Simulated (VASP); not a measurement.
# How biaxial strain in the (001) plane changes Si, part 2 of 2

Strain engineering needs slopes: what does biaxial strain in the (001) plane do to the lattice and the band edges of Si?

VASP 6.6.1, plane waves and PAW; the level of theory is named at each step.

So far. Step 5 (Band edges, r2SCAN with spin-orbit coupling): The run ends at a pressure of -3.13 GPa.

**6. The whole series**

LASPH is off in runs at PBE and on in runs at TB-mBJ and r2SCAN.

The other members went through these steps as far as the tables show, with the same cutoff and, step by step, the same mesh; 31 runs are not shown. The session took 2.8 core hours (wall time by ranks) on a shared machine.

```csv
in-plane strain (%),strain along the normal (%),"in-plane stress, tension positive (GPa)",energy above the unstrained row (meV/atom),"gap on the mesh, PBE (eV)"
-2.000,1.482,-3.576,8.945,0.384
-1.500,1.114,-2.643,4.995,0.444
-1.000,0.750,-1.733,2.208,0.502
-0.500,0.375,-0.857,0.552,0.560
0,0.000,-0.006,0.000,0.618
0.500,-0.368,0.823,0.519,0.537
1.000,-0.740,1.624,2.079,0.457
1.500,-1.113,2.401,4.653,0.379
2.000,-1.487,3.153,8.209,0.301
```

Slopes at zero strain, from cubics through all rows: strain ratio -0.744, stress over strain 168 GPa. For a cubic crystal strained in (001) the ratio is −2C₁₂/C₁₁.

Band edges at TB-mBJ with spin-orbit coupling, counted from the valence-band top at Γ, spin-orbit pairs averaged, with one row partly withheld:

| in-plane strain (%) | gap (eV) | conduction band at Γ (eV) | Δ or X valley along z (eV) | Δ or X valley along x (eV) | L valley along [111] (eV) | L valley along [-111] (eV) | second valence level below the top (eV) | third valence level below the top (eV) |
| --- | --- | --- | --- | --- | --- | --- | --- | --- |
| -2.000 | 1.038 | 3.044 | 1.349 | 1.036 | 2.074 | 2.074 | 0.029 | 0.301 |
| -1.500 | 1.101 | 3.073 | ? | 1.099 | 2.100 | 2.100 | 0.028 | 0.228 |
| -1.000 | 1.163 | 3.102 | 1.317 | 1.161 | 2.118 | 2.118 | 0.027 | 0.158 |
| -0.500 | 1.223 | 3.130 | 1.299 | 1.221 | 2.128 | 2.128 | 0.023 | 0.091 |
| 0 | 1.283 | 3.154 | 1.281 | 1.281 | 2.132 | 2.132 | 0.000 | 0.045 |
| 0.500 | 1.208 | 3.108 | 1.206 | 1.283 | 2.073 | 2.073 | 0.056 | 0.092 |
| 1.000 | 1.127 | 3.046 | 1.124 | 1.277 | 2.003 | 2.003 | 0.119 | 0.152 |
| 1.500 | 1.045 | 2.981 | 1.041 | 1.271 | 1.927 | 1.927 | 0.181 | 0.214 |
| 2.000 | 0.963 | 2.916 | 0.959 | 1.265 | 1.849 | 1.849 | 0.243 | 0.274 |

Conduction masses, in electron masses:

```
in-plane strain (%)  Δz mass, longitudinal  Δz mass, transverse, at 0.85 of Γ–X  L [111] mass, longitudinal  L [111] mass, transverse along [1-10]
             -2.000                  0.980                                0.208                       1.795                                  0.185
             -1.500                  0.973                                0.210                       1.799                                  0.173
             -1.000                  0.962                                0.211                       1.824                                  0.163
             -0.500                  0.956                                0.214                       1.820                                  0.155
                  0                  0.949                                0.215                       1.812                                  0.148
              0.500                  0.941                                0.218                       1.824                                  0.143
              1.000                  0.935                                0.220                       1.794                                  0.138
              1.500                  0.926                                0.220                       1.789                                  0.134
              2.000                  0.918                                0.222                       1.753                                  0.131
```

Band edges at r2SCAN with spin-orbit coupling, counted from the valence-band top at Γ, spin-orbit pairs averaged:

```
in-plane strain (%)  gap (eV)  conduction band at Γ (eV)  Δ or X valley along z (eV)  Δ or X valley along x (eV)  L valley along [111] (eV)  L valley along [-111] (eV)  second valence level below the top (eV)  third valence level below the top (eV)
             -2.000     0.549                      2.599                       0.877                       0.548                      1.737                       1.737                                    0.029                                   0.292
             -1.500     0.611                      2.628                       0.857                       0.610                      1.763                       1.763                                    0.028                                   0.222
             -1.000     0.672                      2.657                       0.836                       0.671                      1.780                       1.780                                    0.027                                   0.154
             -0.500     0.733                      2.686                       0.814                       0.732                      1.788                       1.788                                    0.023                                   0.090
                  0     0.793                      2.710                       0.792                       0.792                      1.790                       1.790                                    0.000                                   0.046
              0.500     0.717                      2.666                       0.715                       0.796                      1.730                       1.730                                    0.054                                   0.090
              1.000     0.634                      2.604                       0.632                       0.795                      1.658                       1.658                                    0.114                                   0.148
              1.500     0.551                      2.540                       0.549                       0.792                      1.581                       1.581                                    0.174                                   0.207
              2.000     0.469                      2.476                       0.466                       0.790                      1.501                       1.501                                    0.233                                   0.265
```

Conduction masses, in electron masses:

```
in-plane strain (%)  Δz mass, longitudinal  Δz mass, transverse, at 0.85 of Γ–X  L [111] mass, longitudinal  L [111] mass, transverse along [1-10]
             -2.000                  0.958                                0.188                       1.745                                  0.166
             -1.500                  0.947                                0.189                       1.804                                  0.155
             -1.000                  0.940                                0.190                       1.805                                  0.144
             -0.500                  0.930                                0.192                       1.812                                  0.136
                  0                  0.924                                0.193                       1.841                                  0.130
              0.500                  0.916                                0.194                       1.810                                  0.124
              1.000                  0.906                                0.196                       1.796                                  0.120
              1.500                  0.900                                0.197                       1.759                                  0.116
              2.000                  0.891                                0.199                       1.713                                  0.113
```

**7. A fit to the known rows**

The quantity to fit is the splitting of the Δ or X valleys (z less x) at TB-mBJ with spin-orbit coupling: 0.312, 0.156, 0.078, 0.000, -0.077, -0.154, -0.230, -0.307 eV in the rows shown.

A least-squares parabola through the 8 rows shown, with d the strain along the axis less the strain across it, in %: E = 2.37e-4 d² + 0.08876 d − 8.41e-6 (eV), r.m.s. residual 5.9e-5 eV.

For the withheld row, d = 2.614, the fit gives 0.2336 eV.

**8. Checking the prediction**

The calculation gives 0.2337 eV, so the prediction is 0.0001 eV too low.

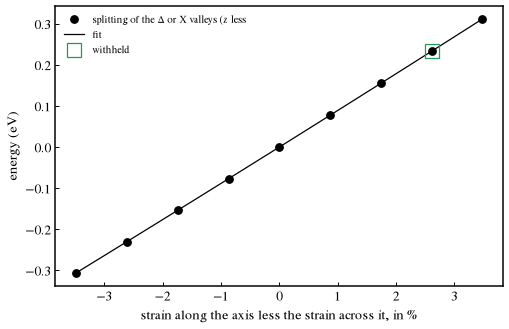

The rows, the fit and the withheld row.

The splitting is Ξu times d, with d as a fraction, so the linear term gives Ξu = 8.9 eV.

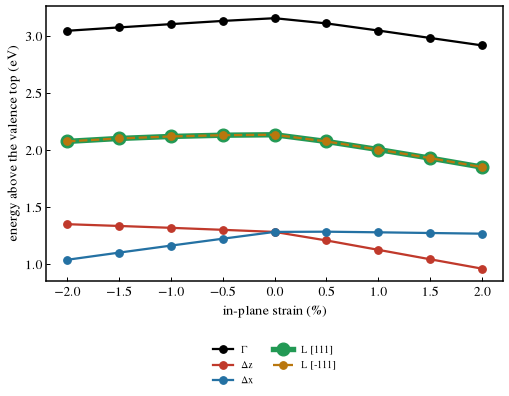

Conduction valleys at TB-mBJ with spin-orbit coupling.

**9. Outcome**

- ratio of normal to in-plane strain: -0.744
- biaxial modulus: 168 GPa
- gap of the unstrained cell, TB-mBJ with spin-orbit coupling: 1.28 eV
- gap of the unstrained cell, r2SCAN with spin-orbit coupling: 0.79 eV
- shear deformation potential Ξu of the Δ or X valleys: 8.9 eV
- error of the predicted row: -0.1 meV

In words: As a check, the curvature of the energy gives 168 GPa for the same modulus (energy per volume = M × strain²), 0 % from the slope of the stress. At TB-mBJ with spin-orbit coupling the lowest conduction valley is Δ or X throughout, and the gap runs between 0.96 and 1.28 eV. At r2SCAN with spin-orbit coupling the lowest conduction valley is Δ or X throughout, and the gap runs between 0.47 and 0.79 eV. Hole masses are left out throughout, since the top bands are degenerate or cross in many series; of conduction masses, those of the Γ, L and (for Si and Ge under (001) strain) Δ valleys are kept where they change by under an eighth between rows. A measured gap of unstrained Si is 1.1 eV (arxiv:1111.5263, band gap, quoted experimental value, temperature not given); the static gaps here belong to the lattice relaxed at PBE. TB-mBJ is a potential fitted for gaps; it has no energy functional, so its total energies and forces mean nothing, and its bands tend to come out too narrow. r2SCAN opens gaps somewhat over GGA but leaves them below measured values as a rule. Δ or X levels are the lowest on their line, refined by a parabola unless they lie at X; the gap is read from all points sampled and can differ from the lowest valley by some meV, or by tens of meV where strain moves the valence top off Γ. Temperature, zero-point motion and excitons are left out.

Measured cost of this study's runs, whether or not they are used above (VASP, Si, 2 atoms, cutoff 450 eV), on shared hosts:

| run | level | k-mesh | hardware | runs | wall time |
| --- | --- | --- | --- | --- | --- |
| cell relaxation | PBE | 10×10×10 | 8 MPI ranks of Intel Xeon Platinum 8488C (Sapphire Rapids) | 2 | 4.4 to 9.4 s each |
| relaxation of atoms | PBE | 10×10×10 | 2 MPI ranks of Intel Xeon Platinum 8488C (Sapphire Rapids) | 14 | 11 to 21 s each |
| SCF and bands | TB-mBJ, spin-orbit | 8×8×8 | 2 MPI ranks of Intel Xeon Platinum 8488C (Sapphire Rapids) | 9 | 2.4 to 3.8 min each |
| SCF and bands | r2SCAN, spin-orbit | 8×8×8 | 2 MPI ranks of Intel Xeon Platinum 8488C (Sapphire Rapids) | 9 | 2.9 to 6.2 min each |

[Lines on the potential files, build, host, timing and source positions are cut from VASP's logs without a mark.]

[Logs are printed without paths, hosts, clocks, repeated set-up lines and the standing remarks that a program may print on its own settings, such as how far it seeks lower states.]

[Hosts, paths, dates, database ids (printed as entryN), source tags and the programs' standing remarks are cut or masked in the printed files.]

[In band tables of VASP the shares of atoms and orbitals are scaled to a sum of 1 inside the atoms' spheres.]
